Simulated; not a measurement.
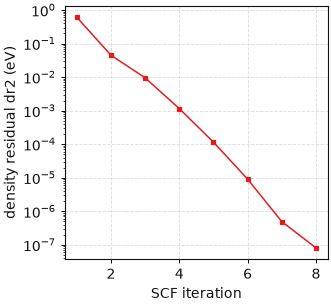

Plot: SCF iterations of a calculation: density residual dr2. The run: NbAs2 (C2/m, 12 atoms in the cell), by DFT r2SCAN, scalar-relativistic, plane waves, PAW; cutoff 500 eV, 6×10×6 k-mesh, Gaussian smearing of 0.1 eV. The starting density is a sum of atomic densities corrected by a trained network.

It did not finish: the time limit cut it off after 8 iterations. The residual is still falling at the last step (down to 8 × 10⁻⁸). The residual starts near 0.6 and ends near 8 × 10⁻⁸ eV.
